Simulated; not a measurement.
# WOF₄: one molecule under many settings, part 2 of 2

Gaussian basis; the settings change from run to run.

## 8. wB97X/def2-SVP

This run has a grid of angular degree 47, a point charge of 1.00 e beside it, relativity set to none, high accuracy, the search for lower states set to light.

Input file in.yaml:

```yaml
crystal:
  periodic: [false, false, false]
  atoms:
    - {symbol: O, position_ang: [-1.647035, -0.363582, -0.280605]}
    - {symbol: W, position_ang: [-0.034216, -0.019478, -0.014500]}
    - {symbol: F, position_ang: [-0.012156, 1.089313, 1.463324]}
    - {symbol: F, position_ang: [0.299515, 1.503985, -1.005544]}
    - {symbol: F, position_ang: [0.880422, -0.928404, -1.337763]}
    - {symbol: F, position_ang: [0.555368, -1.345935, 1.128887]}
basis:
  gaussian: {orbitals: def2-SVP, final_grid: {core_spheres: 20, valence_spheres: 16, degree: 47}, point_charges: [{charge: 1.00, position_ang: [5.628, 0.596, 0.175]}]}
hamiltonian: {xc: {name: wB97X}, pseudopotentials: {relativity: none}}
accuracy: high
scf: {lower_state_search: light}
output: {forces: true}
```

Run with:

```
$ dft run in.yaml --threads 2 --pin off --events-out ev --progress --plain --max-ram 32768MiB --backend cpu
```

Output:

```text
Functional definition: wB97X
  name "wB97X"
  cite "Chai & Head-Gordon, J. Chem. Phys. 128, 084106 (2008) doi:10.1063/1.2834918"
  cite "Becke, J. Chem. Phys. 107, 8554 (1997) doi:10.1063/1.475007"
  parameter omega = 0.3/bohr
  parameter cx = 0.157706
  parameter cx1 = 0.726479
  parameter cx2 = 1.04760
  parameter cx3 = -5.70635
  parameter cx4 = 13.2794
  parameter css1 = -4.33879
  parameter css2 = 18.2308
  parameter css3 = -31.7430
  parameter css4 = 17.2901
  parameter cos1 = 2.37031
  parameter cos2 = -11.3995
  parameter cos3 = 6.58405
  parameter cos4 = -3.78132
  # The coefficients of nought are those of the uniform gas.
  exchange = spin_sum(e_x_unif_sr(omega)*poly(b97_u_x, 1 - cx, cx1, cx2, cx3, cx4)) + cx*exact_x_sr(omega)
      + exact_x_lr(omega)
  correlation = spin_sum(e_c_pw_same_spin*poly(b97_u_same, 1, css1, css2, css3, css4))
      + integral(e_c_pw_opposite_spin*poly(b97_u_opposite, 1, cos1, cos2, cos3, cos4))
2193 factors; integrals over basis functions are off by at most 7.7e-9 eV
364 factors; integrals over basis functions are off by at most 2.2e-9 eV
mean field evaluation 1: about -14719.1580 eV, gradient 9.0e1 eV
mean field evaluation 2: about -14660.1091 eV, gradient 2.1e2 eV
mean field evaluation 4: about -14733.7153 eV, gradient 1.1e1 eV
mean field evaluation 8: about -14734.0449 eV, gradient 1.4e-1 eV
mean field evaluation 16: about -14734.0449 eV, gradient 6.6e-5 eV
mean field -14734.04493996 eV, -541.4661644492 hartree, gradient 8.2e-8 eV, S^2 0.000000; 0 other end points of the search recorded, 0 dependent functions left out
the calculation of the forces begins
reference -14734.04493539 eV, -541.4661642812 hartree; 29, 29 occupied and 73, 73 virtual orbitals, 2193 factors
Total energy: -14734.04493539 eV, -541.4661642812 hartree
Atom 0 at    -1.647035    -0.363582    -0.280605 Å, force     0.820337     0.168581     0.127215 eV/Å
Atom 1 at    -0.034216    -0.019478    -0.014500 Å, force    -1.973504    -0.233826    -0.090865 eV/Å
Atom 2 at    -0.012156     1.089313     1.463324 Å, force     0.144436     0.185156     0.231441 eV/Å
Atom 3 at     0.299515     1.503985    -1.005544 Å, force     0.239805     0.297079    -0.181013 eV/Å
Atom 4 at     0.880422    -0.928404    -1.337763 Å, force     0.420295    -0.182878    -0.292543 eV/Å
Atom 5 at     0.555368    -1.345935     1.128887 Å, force     0.290538    -0.231256     0.215370 eV/Å
Dipole moment:    -0.053322     0.004240     0.010865 e Å
```

Wall time 11 s (2 threads, shared host); peak memory 0.49 GiB.

Largest force 1.989 eV/Å, dipole 0.26 D.

## 9. SVWN5/def2-SVPD

Set apart from the defaults: charge -1, multiplicity 2, a point charge of 2.00 e beside it.

Input file in.yaml:

```yaml
crystal:
  periodic: [false, false, false]
  atoms:
    - {symbol: O, position_ang: [-1.647035, -0.363582, -0.280605]}
    - {symbol: W, position_ang: [-0.034216, -0.019478, -0.014500]}
    - {symbol: F, position_ang: [-0.012156, 1.089313, 1.463324]}
    - {symbol: F, position_ang: [0.299515, 1.503985, -1.005544]}
    - {symbol: F, position_ang: [0.880422, -0.928404, -1.337763]}
    - {symbol: F, position_ang: [0.555368, -1.345935, 1.128887]}
basis:
  gaussian: {orbitals: def2-SVPD, point_charges: [{charge: 2.00, position_ang: [5.663, 0.021, -0.639]}]}
total_charge: -1
magnetization: {spin_polarized: true, initial_magnetization: 1}
hamiltonian: {xc: {name: SVWN5}}
```

The command is unchanged.

Output:

```text
Functional definition: SVWN5
  name "SVWN5"
  cite "Dirac, Proc. Camb. Phil. Soc. 26, 376 (1930) doi:10.1017/S0305004100016108"
  cite "Slater, Phys. Rev. 81, 385 (1951) doi:10.1103/PhysRev.81.385"
  cite "Vosko, Wilk & Nusair, Can. J. Phys. 58, 1200 (1980) doi:10.1139/p80-159"
  exchange = slater_x
  correlation = vwn5_c
1241 factors; their error is unknown
mean field evaluation 1: about -14649.7272 eV, gradient 5.1e1 eV
mean field evaluation 2: about -14425.0316 eV, gradient 2.1e2 eV
mean field evaluation 4: about -14656.6267 eV, gradient 3.1e1 eV
mean field evaluation 8: about -14659.8291 eV, gradient 9.3e0 eV
mean field evaluation 16: about -14660.4311 eV, gradient 2.7e-1 eV
mean field evaluation 32: about -14660.1463 eV, gradient 1.4e0 eV
mean field -14660.43570470 eV, -538.7610749475 hartree, gradient 4.7e-5 eV, S^2 0.750555; 3 other end points of the search recorded, 0 dependent functions left out
reference -14660.43574428 eV, -538.7610764019 hartree; 30, 29 occupied and 120, 121 virtual orbitals, 1241 factors
Total energy: -14660.43574428 eV, -538.7610764019 hartree
```

Wall time 14 s (2 threads, shared host).

⟨S²⟩ 0.751.

## 10. All runs side by side

| level | charge | multiplicity | geometry | functions | energy (eV) | time |
| --- | --- | --- | --- | --- | --- | --- |
| wB97M-V/def2-SVP | 0 | 1 | relaxed | 102 | -14730.972 | 15 s |
| wB97X/def2-TZVPD | 0 | 1 | scaled | 243 | -14747.690 | 88 s |
| B97M-V/def2-mTZVP | 0 | 1 | relaxed | 136 | -14747.742 | 12 s |
| revPBE/def2-TZVP | 0 | 1 | scaled | 195 | -14750.771 | 4.9 s |
| wB97X/def2-SVP | 1 | 2 | relaxed | 102 | -14719.990 | 1.8 min |
| LC-wPBE/def2-SVPD | -1 | 2 | relaxed | 150 | -14733.566 | 51 s |
| wB97X/def2-SVP | 0 | 1 | relaxed, point charge | 102 | -14734.045 | 11 s |
| SVWN5/def2-SVPD | -1 | 2 | relaxed, point charge | 150 | -14660.436 | 14 s |

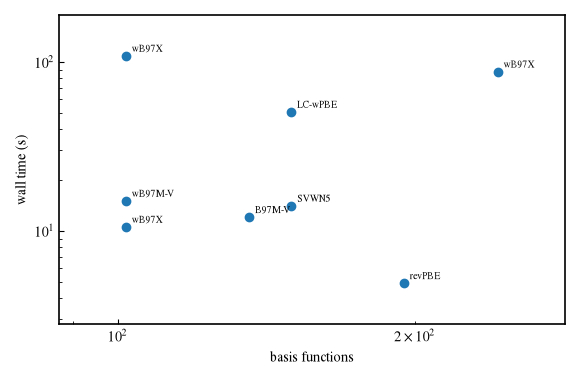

Wall time against the number of basis functions (shared host).

## 11. Outcome

This closing draws on all 2 parts.

| quantity | value |
| --- | --- |
| runs | 8 |
| quickest | revPBE/def2-TZVP, 4.9 s |
| slowest | wB97X/def2-SVP, 1.8 min |
| spread of total energies, same state and geometry | 16.8 eV |
| dipole, same state and geometry | 0.30 to 0.39 D |

Run time spans a factor of 22, from revPBE/def2-TZVP to wB97X/def2-SVP. The jobs differ in tasks and options as well as level. Total energies at one charge and spin differ by 17 eV between levels, so only differences within one level mean anything. At the PBE0-D4/def2-TZVP geometry and in the same state, runs without warnings or point charges leave forces up to 0.76 eV/Å (B97M-V/def2-mTZVP), against 14.1 eV/Å where the atoms were moved.
